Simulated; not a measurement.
# PrAgC: a trial structure relaxed, part 2 of 3

Aim: relax a trial structure of PrAgC and see where it ends.

DFT PBE, scalar-relativistic, plane waves, PAW; 4f electrons in the core of a trivalent norm-conserving potential. The steps go on from the part before.

## 3. Rough relaxation on the coarse mesh

Changes to input.yaml since step 2:

```diff
@@ -25 +25,6 @@
   eigenvalues: true
+relax:
+  adjacent_minimum: "off"
+  f_tol: 0.04
+  max_steps: 70
+  cell: { stress_tol: 0.4 }
```

Command:

```sh
$ dft run input.yaml --threads 1 --pin off --max-ram 2560MiB --backend cpu --events-out ev --progress --plain --runs-dir out
```

What it wrote:

```text
Warning: RAYON_NUM_THREADS=1 ignored (pool sized by the plan → 1); use --threads N
Pr: read from a norm-conserving record beside PAW files; such a site has no one-centre terms, and under a hybrid no exact exchange with its core (scaled_semilocal), whatever hamiltonian.pseudopotentials.frozen_core_exchange says
Engine: dft, aarch64-unknown-linux-gnu
Pseudopotentials: kind: paw
Pseudopotential: Pr, nc, valence charge 11, recommended cutoff 653.07327 eV (normal), <dir>
Pseudopotential: Ag, paw, valence charge 19, recommended cutoff 420 eV (normal), Ag.paw
Pseudopotential: C, paw, valence charge 4, recommended cutoff 420 eV (normal), C.paw
Functional definition: PBE
  parameter kappa = 0.804
  parameter beta = 0.06672455060314922
  exchange = pbe_x(kappa = kappa, mu = beta*pi^2/3)
  correlation = pbe_c(beta = beta)
Crystal: 3 atoms, lattice volume = 70.431 Å³
Basis set: ecut = 660 eV, 2689 PW (Γ), exchange–correlation on 72×72×80 points (8 copies of the dense FFT grid, shifted against one another)
Bands: 21, of which v1, the nominal top of the filled ones, is band 17 counted from 1 (16 counted from 0)
Symmetry: 12 space group operations
Space group: P-6m2 (ITA 187), of the structure as read, at distance tolerance 4.1e-5 Å
k-points: 21 of 144 (time reversal used)
Non-local potential: Pr, projectors of the file, l = 0: 2, l = 1: 2, l = 2: 2, l = 3: 1
Non-local potential: Ag, projectors of the file, l = 0: 3, l = 1: 2, l = 2: 2, l = 3: 1
Non-local potential: C, projectors of the file, l = 0: 2, l = 1: 2, l = 2: 1
PAW form: soft (Blöchl's): semilocal exchange-correlation on the pseudo side does not see the compensation charge
PAW one-centre angular grid: Ag, 590 points (default); XC on 64 Gauss nodes
PAW one-centre angular grid: C, 110 points (default); XC on 64 Gauss nodes
Initial density: superposition of atomic densities (chi_scale 0.1, normalization cell, long waves kept (reshape's long-wave potential 0.00 eV rms))
Initial wavefunctions: pseudopotential atomic-orbital guess
Functional: x = pbe(κ = 0.804, μ = 0.2195149727645171), c = pbe(β = 0.06672455060314922)
SCF iter   1: F=—  HF=-8844.961138 eV  |F-HF|=—  |Δ(HF+E_count)|=         —  Δρ=1.57e-1  dr2=2.87e1  ethr=3.10e-3  ⟨swp⟩=4.0  Hψ=1658  notcnv=0
preconditioner: auto → Kerker (q_TF=auto, 2.416 Å⁻¹)  [metal: Δε(μ)=0.045 eV  Ē_g=8.702 eV  σ=0.100 eV  W_gap=0.25  n_scr=20 (ndim 8)  ℏωp=21.7 eV  f_vac=0.000  D(μ)=3.69/eV (n_scr^D=28)]
SCF iter   2: F=—  HF=-8842.450177 eV  |F-HF|=—  |Δ(HF+E_count)|=    2.51e0  Δρ=6.13e-2  dr2=4.79e0  ethr=3.10e-3  ⟨swp⟩=2.4  Hψ=1037  notcnv=0  defer=1
SCF iter   3: F=—  HF=-8841.774251 eV  |F-HF|=—  |Δ(HF+E_count)|=   6.76e-1  Δρ=2.20e-2  dr2=7.58e-1  ethr=3.10e-3  ⟨swp⟩=2.0  Hψ=760  notcnv=0  defer=2
SCF iter   4: F=—  HF=-8841.617859 eV  |F-HF|=—  |Δ(HF+E_count)|=   1.56e-1  Δρ=5.98e-3  dr2=6.53e-2  ethr=2.23e-3  ⟨swp⟩=1.9  Hψ=638  notcnv=0  defer=4
SCF iter   5: F=—  HF=-8841.604089 eV  |F-HF|=—  |Δ(HF+E_count)|=   1.38e-2  Δρ=1.60e-3  dr2=5.72e-3  ethr=1.92e-4  ⟨swp⟩=1.7  Hψ=577  notcnv=0  defer=3
SCF iter   6: F=—  HF=-8841.603015 eV  |F-HF|=—  |Δ(HF+E_count)|=   1.07e-3  Δρ=5.59e-4  dr2=4.31e-4  ethr=1.68e-5  ⟨swp⟩=1.8  Hψ=575  notcnv=0  defer=3
SCF iter   7: F=—  HF=-8841.602983 eV  |F-HF|=—  |Δ(HF+E_count)|=   3.11e-5  Δρ=1.62e-4  dr2=4.34e-5  ethr=1.27e-6  ⟨swp⟩=2.1  Hψ=633  notcnv=0  defer=3
SCF iter   8: F=—  HF=-8841.602976 eV  |F-HF|=—  |Δ(HF+E_count)|=   7.50e-6  Δρ=3.15e-5  dr2=8.32e-7  ethr=1.28e-7  ⟨swp⟩=2.2  Hψ=617  notcnv=0  defer=3
SCF iter   9: F=-8841.602976 eV  HF=-8841.602976 eV  |F-HF|=4.15e-9  |Δ(HF+E_count)|=   3.49e-7  Δρ=8.15e-6  dr2=8.56e-8  ethr=2.94e-10  ⟨swp⟩=6.9  Hψ=2215  notcnv=0
SCF 1 converged in 9 iterations: F = -8841.602976 eV  dr2 = 8.56e-8
relax step   1: F+E_penalty+E_count = -8841.60297629 eV  Δ(F+E_penalty+E_count) = +0.000e0 eV  max|allowed force component| = 1.357e-16 eV/Å  Δτ_max = 0.0000 Å  P = -14.117 GPa  Ω = 70.431 Å³  (9 SCF iters, dr2 threshold 1.00e-7 eV, accepted)
Crystal: 3 atoms, lattice volume = 63.095 Å³
Basis set: ecut = 660 eV, 2461 PW (Γ), exchange–correlation on 72×72×80 points (8 copies of the dense FFT grid, shifted against one another)
Initial density: handed on by an earlier stage of this run
Initial wavefunctions: those handed on with the density
iter 1 solved again at ethr=9.73e-4 eV; its pass at ethr=3.10e-3 eV (dr2=3.31e-1 eV) is discarded
SCF iter   1: F=—  HF=-8842.274856 eV  |F-HF|=—  |Δ(HF+E_count)|=         —  Δρ=1.77e-2  dr2=3.35e-1  ethr=9.73e-4  ⟨swp⟩=1.0  Hψ=2551  notcnv=0
preconditioner: auto → Kerker (q_TF=auto, 2.461 Å⁻¹)  [metal: Δε(μ)=0.072 eV  Ē_g=9.911 eV  σ=0.100 eV  W_gap=0.38  n_scr=20 (ndim 8)  ℏωp=22.9 eV  f_vac=0.000  D(μ)=1.03/eV (n_scr^D=2)]
SCF iter   2: F=—  HF=-8842.207235 eV  |F-HF|=—  |Δ(HF+E_count)|=   6.76e-2  Δρ=5.54e-3  dr2=2.14e-2  ethr=9.73e-4  ⟨swp⟩=2.0  Hψ=689  notcnv=0
preconditioner: auto → Resta (q_TF=auto, 2.461 Å⁻¹)  ε∞=6.2  [insulator: Δε(μ)=0.141 eV  Ē_g=10.066 eV  σ=0.100 eV  W_gap=0.53  n_scr=20 (ndim 8)  ℏωp=22.9 eV  f_vac=0.000  D(μ)=1.24/eV (n_scr^D=8)  ε∞_Penn≈6.2]
SCF iter   3: F=—  HF=-8842.201640 eV  |F-HF|=—  |Δ(HF+E_count)|=   5.59e-3  Δρ=2.78e-3  dr2=6.20e-3  ethr=6.28e-5  ⟨swp⟩=1.0  Hψ=609  notcnv=0  defer=1
SCF iter   4: F=—  HF=-8842.199873 eV  |F-HF|=—  |Δ(HF+E_count)|=   1.77e-3  Δρ=7.51e-4  dr2=5.25e-4  ethr=1.82e-5  ⟨swp⟩=2.0  Hψ=793  notcnv=0  defer=1
SCF iter   5: F=—  HF=-8842.199804 eV  |F-HF|=—  |Δ(HF+E_count)|=   6.96e-5  Δρ=2.80e-4  dr2=6.88e-5  ethr=1.54e-6  ⟨swp⟩=2.0  Hψ=605  notcnv=0  defer=1
SCF iter   6: F=—  HF=-8842.199797 eV  |F-HF|=—  |Δ(HF+E_count)|=   6.99e-6  Δρ=6.56e-5  dr2=3.81e-6  ethr=2.02e-7  ⟨swp⟩=2.8  Hψ=625  notcnv=0  defer=1
SCF iter   7: F=-8842.199797 eV  HF=-8842.199797 eV  |F-HF|=1.76e-9  |Δ(HF+E_count)|=   1.33e-7  Δρ=1.39e-5  dr2=1.70e-7  ethr=8.82e-10  ⟨swp⟩=4.1  Hψ=1910  notcnv=0
SCF 2 converged in 7 iterations: F = -8842.199797 eV  dr2 = 1.70e-7
relax step   2: F+E_penalty+E_count = -8842.19979679 eV  Δ(F+E_penalty+E_count) = -5.968e-1 eV  max|allowed force component| = 1.234e-16 eV/Å  Δτ_max = 0.0000 Å  P = -10.132 GPa  Ω = 63.095 Å³  energy of the carried Pulay correction = +1.934e-4 eV  (7 SCF iters, dr2 threshold 3.00e-7 eV, accepted)
Crystal: 3 atoms, lattice volume = 57.062 Å³
Basis set: ecut = 660 eV, 2183 PW (Γ), exchange–correlation on 72×72×80 points (8 copies of the dense FFT grid, shifted against one another)
iter 1 solved again at ethr=7.97e-4 eV; its pass at ethr=3.10e-3 eV (dr2=2.71e-1 eV) is discarded
SCF iter   1: F=—  HF=-8842.570633 eV  |F-HF|=—  |Δ(HF+E_count)|=         —  Δρ=1.70e-2  dr2=2.74e-1  ethr=7.97e-4  ⟨swp⟩=1.0  Hψ=2562  notcnv=0
preconditioner: auto → Kerker (q_TF=auto, 2.503 Å⁻¹)  [metal: Δε(μ)=0.074 eV  Ē_g=10.374 eV  σ=0.100 eV  W_gap=0.39  n_scr=20 (ndim 8)  ℏωp=24.1 eV  f_vac=0.000  D(μ)=1.72/eV (n_scr^D=8)]
SCF iter   2: F=—  HF=-8842.513087 eV  |F-HF|=—  |Δ(HF+E_count)|=   5.75e-2  Δρ=5.34e-3  dr2=1.81e-2  ethr=7.97e-4  ⟨swp⟩=2.0  Hψ=686  notcnv=0
SCF iter   3: F=—  HF=-8842.508884 eV  |F-HF|=—  |Δ(HF+E_count)|=   4.20e-3  Δρ=2.88e-3  dr2=7.16e-3  ethr=5.31e-5  ⟨swp⟩=1.0  Hψ=610  notcnv=0
SCF iter   4: F=—  HF=-8842.506685 eV  |F-HF|=—  |Δ(HF+E_count)|=   2.20e-3  Δρ=6.53e-4  dr2=3.08e-4  ethr=2.11e-5  ⟨swp⟩=2.6  Hψ=747  notcnv=0
SCF iter   5: F=—  HF=-8842.506628 eV  |F-HF|=—  |Δ(HF+E_count)|=   5.70e-5  Δρ=3.08e-4  dr2=8.36e-5  ethr=9.07e-7  ⟨swp⟩=2.2  Hψ=661  notcnv=0
SCF iter   6: F=—  HF=-8842.506618 eV  |F-HF|=—  |Δ(HF+E_count)|=   1.03e-5  Δρ=1.09e-4  dr2=9.05e-6  ethr=2.46e-7  ⟨swp⟩=2.0  Hψ=586  notcnv=0
SCF iter   7: F=—  HF=-8842.506617 eV  |F-HF|=—  |Δ(HF+E_count)|=   9.32e-7  Δρ=2.45e-5  dr2=4.80e-7  ethr=2.66e-8  ⟨swp⟩=2.6  Hψ=657  notcnv=0
SCF iter   8: F=-8842.506617 eV  HF=-8842.506617 eV  |F-HF|=5.89e-9  |Δ(HF+E_count)|=   4.99e-8  Δρ=6.88e-6  dr2=3.17e-8  ethr=8.82e-10  ⟨swp⟩=5.0  Hψ=1706  notcnv=0
SCF 3 converged in 8 iterations: F = -8842.506617 eV  dr2 = 3.17e-8
relax step   3: F+E_penalty+E_count = -8842.50661663 eV  Δ(F+E_penalty+E_count) = -3.068e-1 eV  max|allowed force component| = 1.480e-16 eV/Å  Δτ_max = 0.0000 Å  P = -3.515 GPa  Ω = 57.062 Å³  energy of the carried Pulay correction = +3.693e-4 eV  (8 SCF iters, dr2 threshold 3.00e-7 eV, accepted)
Crystal: 3 atoms, lattice volume = 54.095 Å³
Basis set: ecut = 660 eV, 2099 PW (Γ), exchange–correlation on 72×72×80 points (8 copies of the dense FFT grid, shifted against one another)
iter 1 solved again at ethr=2.64e-4 eV; its pass at ethr=3.10e-3 eV (dr2=8.97e-2 eV) is discarded
SCF iter   1: F=—  HF=-8842.603419 eV  |F-HF|=—  |Δ(HF+E_count)|=         —  Δρ=9.26e-3  dr2=8.99e-2  ethr=2.64e-4  ⟨swp⟩=1.5  Hψ=2498  notcnv=0
preconditioner: auto → Kerker (q_TF=auto, 2.525 Å⁻¹)  [metal: Δε(μ)=0.047 eV  Ē_g=10.727 eV  σ=0.100 eV  W_gap=0.25  n_scr=20 (ndim 8)  ℏωp=24.7 eV  f_vac=0.000  D(μ)=2.94/eV (n_scr^D=20)]
SCF iter   2: F=—  HF=-8842.586052 eV  |F-HF|=—  |Δ(HF+E_count)|=   1.74e-2  Δρ=3.50e-3  dr2=1.07e-2  ethr=2.64e-4  ⟨swp⟩=2.0  Hψ=581  notcnv=0
SCF iter   3: F=—  HF=-8842.583741 eV  |F-HF|=—  |Δ(HF+E_count)|=   2.31e-3  Δρ=1.94e-3  dr2=3.42e-3  ethr=3.15e-5  ⟨swp⟩=1.0  Hψ=498  notcnv=0
SCF iter   4: F=—  HF=-8842.582724 eV  |F-HF|=—  |Δ(HF+E_count)|=   1.02e-3  Δρ=5.05e-4  dr2=1.49e-4  ethr=1.01e-5  ⟨swp⟩=2.9  Hψ=824  notcnv=0
SCF iter   5: F=—  HF=-8842.582704 eV  |F-HF|=—  |Δ(HF+E_count)|=   1.92e-5  Δρ=2.32e-4  dr2=3.85e-5  ethr=4.39e-7  ⟨swp⟩=2.3  Hψ=743  notcnv=0
SCF iter   6: F=—  HF=-8842.582700 eV  |F-HF|=—  |Δ(HF+E_count)|=   4.23e-6  Δρ=6.85e-5  dr2=3.56e-6  ethr=1.13e-7  ⟨swp⟩=2.3  Hψ=645  notcnv=0
SCF iter   7: F=-8842.582700 eV  HF=-8842.582700 eV  |F-HF|=2.21e-8  |Δ(HF+E_count)|=   2.14e-7  Δρ=1.77e-5  dr2=2.35e-7  ethr=8.82e-10  ⟨swp⟩=4.1  Hψ=1815  notcnv=0
SCF 4 converged in 7 iterations: F = -8842.582700 eV  dr2 = 2.35e-7
relax step   4: F+E_penalty+E_count = -8842.58270000 eV  Δ(F+E_penalty+E_count) = -7.608e-2 eV  max|allowed force component| = 7.401e-17 eV/Å  Δτ_max = 0.0000 Å  P = +1.078 GPa  Ω = 54.095 Å³  energy of the carried Pulay correction = +4.632e-4 eV  (7 SCF iters, dr2 threshold 3.00e-7 eV, accepted)
Crystal: 3 atoms, lattice volume = 54.368 Å³
Basis set: ecut = 660 eV, 2111 PW (Γ), exchange–correlation on 72×72×80 points (8 copies of the dense FFT grid, shifted against one another)
iter 1 solved again at ethr=3.48e-5 eV; its pass at ethr=3.10e-3 eV (dr2=1.18e-2 eV) is discarded
SCF iter   1: F=—  HF=-8842.590436 eV  |F-HF|=—  |Δ(HF+E_count)|=         —  Δρ=3.53e-3  dr2=1.19e-2  ethr=3.48e-5  ⟨swp⟩=1.1  Hψ=2684  notcnv=0
preconditioner: auto → Kerker (q_TF=auto, 2.523 Å⁻¹)  [metal: Δε(μ)=0.034 eV  Ē_g=10.792 eV  σ=0.100 eV  W_gap=0.19  n_scr=20 (ndim 8)  ℏωp=24.7 eV  f_vac=0.000  D(μ)=2.52/eV (n_scr^D=20)]
SCF iter   2: F=—  HF=-8842.588304 eV  |F-HF|=—  |Δ(HF+E_count)|=   2.13e-3  Δρ=1.52e-3  dr2=1.96e-3  ethr=3.48e-5  ⟨swp⟩=2.0  Hψ=559  notcnv=0
SCF iter   3: F=—  HF=-8842.587807 eV  |F-HF|=—  |Δ(HF+E_count)|=   4.97e-4  Δρ=6.40e-4  dr2=4.87e-4  ethr=5.76e-6  ⟨swp⟩=1.9  Hψ=549  notcnv=0
SCF iter   4: F=—  HF=-8842.587685 eV  |F-HF|=—  |Δ(HF+E_count)|=   1.21e-4  Δρ=1.55e-4  dr2=1.37e-5  ethr=1.43e-6  ⟨swp⟩=2.6  Hψ=654  notcnv=0
SCF iter   5: F=—  HF=-8842.587690 eV  |F-HF|=—  |Δ(HF+E_count)|=   4.91e-6  Δρ=6.69e-5  dr2=4.08e-6  ethr=4.02e-8  ⟨swp⟩=2.2  Hψ=582  notcnv=0
SCF iter   6: F=—  HF=-8842.587690 eV  |F-HF|=—  |Δ(HF+E_count)|=   5.15e-7  Δρ=2.62e-5  dr2=3.44e-7  ethr=1.20e-8  ⟨swp⟩=2.3  Hψ=606  notcnv=0
SCF iter   7: F=-8842.587690 eV  HF=-8842.587690 eV  |F-HF|=2.76e-9  |Δ(HF+E_count)|=   2.65e-8  Δρ=5.86e-6  dr2=2.01e-8  ethr=8.82e-10  ⟨swp⟩=4.4  Hψ=1646  notcnv=0
SCF 5 converged in 7 iterations: F = -8842.587690 eV  dr2 = 2.01e-8
relax step   5: F+E_penalty+E_count = -8842.58768975 eV  Δ(F+E_penalty+E_count) = -4.990e-3 eV  max|allowed force component| = 1.480e-16 eV/Å  Δτ_max = 0.0000 Å  P = +0.154 GPa  Ω = 54.368 Å³  energy of the carried Pulay correction = +4.552e-4 eV  (7 SCF iters, dr2 threshold 3.00e-7 eV, accepted)
Crystal: 3 atoms, lattice volume = 54.561 Å³
Basis set: ecut = 660 eV, 2123 PW (Γ), exchange–correlation on 72×72×80 points (8 copies of the dense FFT grid, shifted against one another)
iter 1 solved again at ethr=3.86e-6 eV; its pass at ethr=3.10e-3 eV (dr2=1.31e-3 eV) is discarded
SCF iter   1: F=—  HF=-8842.589090 eV  |F-HF|=—  |Δ(HF+E_count)|=         —  Δρ=9.89e-4  dr2=1.12e-3  ethr=3.86e-6  ⟨swp⟩=2.1  Hψ=2464  notcnv=0
preconditioner: auto → Kerker (q_TF=auto, 2.521 Å⁻¹)  [metal: Δε(μ)=0.039 eV  Ē_g=10.754 eV  σ=0.100 eV  W_gap=0.22  n_scr=20 (ndim 8)  ℏωp=24.6 eV  f_vac=0.000  D(μ)=2.81/eV (n_scr^D=20)]
SCF iter   2: F=—  HF=-8842.588922 eV  |F-HF|=—  |Δ(HF+E_count)|=   1.68e-4  Δρ=5.00e-4  dr2=2.23e-4  ethr=3.28e-6  ⟨swp⟩=1.7  Hψ=459  notcnv=0
SCF iter   3: F=—  HF=-8842.588855 eV  |F-HF|=—  |Δ(HF+E_count)|=   6.70e-5  Δρ=2.27e-4  dr2=6.33e-5  ethr=6.57e-7  ⟨swp⟩=2.1  Hψ=559  notcnv=0
SCF iter   4: F=—  HF=-8842.588840 eV  |F-HF|=—  |Δ(HF+E_count)|=   1.53e-5  Δρ=5.16e-5  dr2=1.68e-6  ethr=1.86e-7  ⟨swp⟩=2.4  Hψ=610  notcnv=0
SCF iter   5: F=—  HF=-8842.588840 eV  |F-HF|=—  |Δ(HF+E_count)|=   2.08e-7  Δρ=3.22e-5  dr2=5.21e-7  ethr=8.82e-10  ⟨swp⟩=6.0  Hψ=2049  notcnv=0
SCF iter   6: F=-8842.588840 eV  HF=-8842.588840 eV  |F-HF|=8.84e-9  |Δ(HF+E_count)|=   9.64e-8  Δρ=7.56e-6  dr2=2.16e-8  ethr=8.82e-10  ⟨swp⟩=4.0  Hψ=1491  notcnv=0
SCF 6 converged in 6 iterations: F = -8842.588840 eV  dr2 = 2.16e-8
relax step   6: F+E_penalty+E_count = -8842.58883979 eV  Δ(F+E_penalty+E_count) = -1.150e-3 eV  max|allowed force component| = 1.727e-16 eV/Å  Δτ_max = 0.0000 Å  P = -0.090 GPa  Ω = 54.561 Å³  energy of the carried Pulay correction = +4.488e-4 eV  (6 SCF iters, dr2 threshold 3.00e-7 eV, accepted)
Basis set: ecut = 660 eV, 2123 PW (Γ), exchange–correlation on 72×72×72 points (8 copies of the dense FFT grid, shifted against one another)
Initial wavefunctions: pseudopotential atomic-orbital guess (no wavefunctions were taken with the density)
iter 1 solved again at ethr=4.12e-8 eV; its pass at ethr=3.10e-3 eV (dr2=1.40e-5 eV) is discarded
SCF iter   1: F=—  HF=-8842.588342 eV  |F-HF|=—  |Δ(HF+E_count)|=         —  Δρ=1.04e-4  dr2=3.33e-7  ethr=4.12e-8  ⟨swp⟩=4.0  Hψ=3083  notcnv=0
preconditioner: auto → Kerker (q_TF=auto, 2.521 Å⁻¹)  [metal: Δε(μ)=0.028 eV  Ē_g=10.753 eV  σ=0.100 eV  W_gap=0.15  n_scr=20 (ndim 8)  ℏωp=24.6 eV  f_vac=0.000  D(μ)=2.82/eV (n_scr^D=20)]
SCF iter   2: F=—  HF=-8842.588346 eV  |F-HF|=—  |Δ(HF+E_count)|=   4.03e-6  Δρ=5.46e-5  dr2=9.63e-8  ethr=9.80e-10  ⟨swp⟩=2.0  Hψ=704  notcnv=0
SCF iter   3: F=—  HF=-8842.588347 eV  |F-HF|=—  |Δ(HF+E_count)|=   9.72e-7  Δρ=2.24e-6  dr2=2.62e-9  ethr=2.83e-10  ⟨swp⟩=2.0  Hψ=713  notcnv=0
SCF iter   4: F=-8842.588347 eV  HF=-8842.588347 eV  |F-HF|=1.18e-10  |Δ(HF+E_count)|=  6.91e-11  Δρ=1.11e-6  dr2=7.18e-10  ethr=5.65e-12  ⟨swp⟩=5.0  Hψ=1751  notcnv=0
SCF 7 converged in 4 iterations: F = -8842.588347 eV  dr2 = 7.18e-10
relax step   7: F+E_penalty+E_count = -8842.58834705 eV  Δ(F+E_penalty+E_count) = +4.927e-4 eV  max|allowed force component| = 1.049e-16 eV/Å  Δτ_max = 0.0000 Å  P = -0.090 GPa  Ω = 54.561 Å³  stress off target by 1.41e-1 GPa  SCF on the basis re-selected at this cell (its energy is not comparable with the rows above)  (4 SCF iters)
basis re-selected at this cell: Δ(F+E_penalty+E_count) = +4.927e-4 eV, ΔP = -0.000 GPa vs the last step (what re-selecting the basis moved, of the pressure what is left beyond the Pulay correction that the steps carried, after the strain that the cell walked since its last selection, with what the two solves' SCF thresholds leave and, on support functions, any second-order correction that the steps lacked; it is no measure of the basis error at this ecutwfc). The dense FFT grid was sized anew with the basis: this SCF ran on 36×36×36 points, the steps before it on 36×36×40, so part of this shift can come from that change (see relax.cell in the input reference). This SCF's stress stands 1.41e-1 GPa from its target on what of the cell is left free (relax.cell.stress_tol is 4.00e-1 GPa) and its largest allowed force component is 1.05e-16 eV/Å (relax.f_tol is 4.00e-2 eV/Å): within both
SCF converged after 4 iterations
Free energy (F): -8842.588347 eV
Harris-Foulkes:  -8842.588347 eV  (|F-HF|=1.18e-10)
Internal energy: -8842.574251 eV  (E = F + TS)
E sigma→0 (E₀):  -8842.581299 eV
Entropy (-TS):   -0.014096 eV (-4.699 meV/atom)
Fermi energy:    13.926611 eV
--- Per-component energies (eV) ---
  E_band       = -314.071094
  E_kinetic    = 842.781937
  E_local      = -3368.155616  (includes V_loc(G=0)·N_el)
  E_nonlocal   = 166.359679
  E_hartree    = 1463.465659
  E_xc         = -466.070243
  E_vxc        = -468.713636  (∫ρ·V_xc dr)
  E_paw        = -3997.916003  (= ΣΔE_a)
  E_vpaw       = -413.274118  (= ΣTr[D̂ρ^β])
  E_aug_tail   = -0.000002  (compensation charges beyond the density's cutoff)
  E_ewald      = -3483.039663
  E_smearing   = -0.014096  (= −TS)
  E_closure    = 0.000000  (closes the sum)
  Σ components = -8842.588347   (vs F -8842.588347, Δ=0.00e0)
--- Forces (eV/Å), atoms counted from 1 ---
  atom   1  Pr     0.00000000     0.00000000     0.00000000
  atom   2  Ag     0.00000000    -0.00000000     0.00000000
  atom   3  C     -0.00000000     0.00000000     0.00000000
  max |Σ_I F_I| component: 9.25e-17 eV/Å
--- Stress (GPa, compression-positive) ---
       -0.064254      -0.000000       0.000000
       -0.000000      -0.064254       0.000000
        0.000000       0.000000      -0.141075
  P = ⅓ Tr σ = -0.0899 GPa (-0.899 kbar)
--- Band table (eV; the first three rows and the last of 21) ---
  k-point 0: bands = ["-78.8360", "-42.3895", "-42.2437", "-42.2437", "-22.3991", "-4.2617", "-4.1654", "-4.1654", "3.5153", "8.0682", "8.0682", "8.1655", "8.7619", "8.7619", "13.6935", "13.6936", "13.6936", "14.2170", "14.7884", "17.7628", "17.7628"]
  k-point 1: bands = ["-78.8360", "-42.3902", "-42.2436", "-42.2436", "-22.3863", "-4.5125", "-4.1486", "-4.1486", "3.9737", "7.9218", "7.9218", "8.5448", "8.7279", "8.7279", "11.8001", "14.2579", "14.2579", "15.3360", "15.9120", "16.5307", "16.5307"]
  k-point 2: bands = ["-78.8360", "-42.3909", "-42.2436", "-42.2436", "-22.3734", "-4.7437", "-4.1316", "-4.1316", "4.4476", "7.8306", "7.8306", "8.6239", "8.6239", "9.3284", "10.1919", "15.2185", "15.2185", "16.3103", "16.3580", "16.3580", "16.6067"]
  k-point 20: bands = ["-78.8359", "-42.3906", "-42.2451", "-42.2451", "-22.3345", "-4.5518", "-4.4708", "-4.4427", "4.4143", "8.5168", "8.6278", "8.6732", "8.9010", "9.6559", "9.8792", "12.3816", "12.6369", "14.0376", "17.3077", "18.5656", "19.1571"]
--- Relaxed structure (6 steps of the walk, 6 accepted, 1 SCFs on fresh bases) ---
  F+E_penalty+E_count = -8842.58834705 eV   max|allowed force component| = 1.049e-16 eV/Å   (the final SCF, on the basis selected at the relaxed cell)
  cell:  # Å, volume = 54.5614 Å³
    - [3.988494029774379, 0.0, 0.0]
    - [-1.9942470148871896, 3.454137152627179, 0.0]
    - [0.0, 0.0, 3.960382154940582]
  atoms:
    - { symbol: Pr, position: [0.6666666666666665, 0.33333333333333326, 0.0] }
    - { symbol: Ag, position: [-4.913656340099635e-34, -8.183852087003004e-34, 0.49999999999999994] }
    - { symbol: C, position: [0.33333333333333326, 0.6666666666666665, 0.49999999999999994] }
```

It took 42 s on 1 thread of Arm Neoverse V1, shared host; peak memory 0.33 GiB.

Relaxation path:

```csv
step,energy from step 1 (eV/cell),largest force component (eV/Å),pressure (GPa),volume (Å³)
1,0.0000,0.0000,-14.12,70.43
2,-0.5968,0.0000,-10.13,63.09
3,-0.9036,0.0000,-3.51,57.06
4,-0.9797,0.0000,1.08,54.09
5,-0.9847,0.0000,0.15,54.37
6,-0.9859,0.0000,-0.09,54.56
7,-0.9854,0.0000,-0.09,54.56
```

Step 1 is the start. Step 7 repeats the geometry before it on a plane-wave basis chosen anew for that cell, so its energy need not be comparable with the rows above.

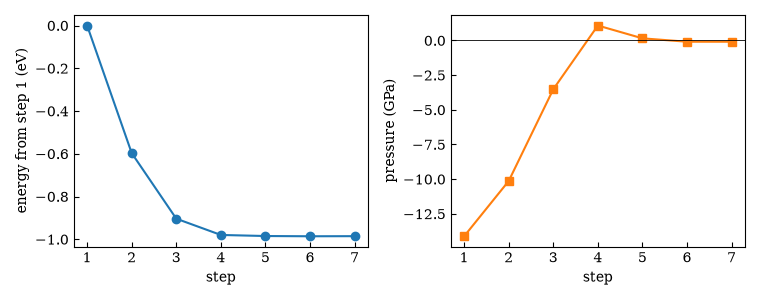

Energy and pressure along the relaxation.

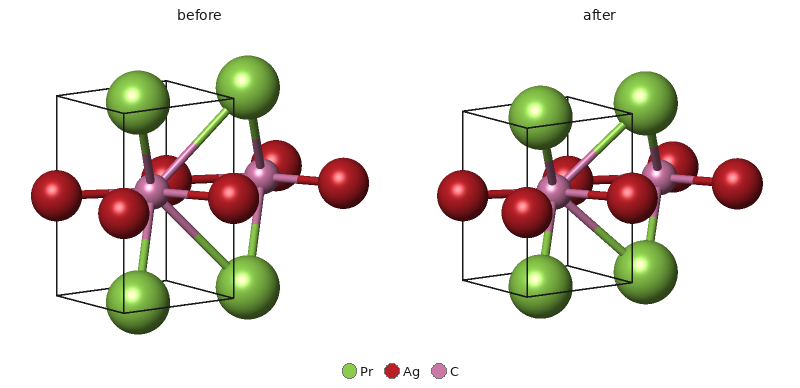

The structure before (left) and after (right) the relaxation, drawn at the same scale.

|  | before | after | change |
| --- | --- | --- | --- |
| a (Å) | 4.167 | 3.988 | -4.3 % |
| b (Å) | 4.167 | 3.988 | -4.3 % |
| c (Å) | 4.684 | 3.960 | -15.5 % |
| volume (Å³/atom) | 23.48 | 18.19 | -22.5 % |
| shortest distance (Å) | 2.406 | 2.303 | -4.3 % |
| space group (0.01 Å) | P-6m2 | P-6m2 | same |

Forces and stress were held to the start's 12 operations: a distortion of lower symmetry was not tested.

(Part 2 of 3 ends here.)
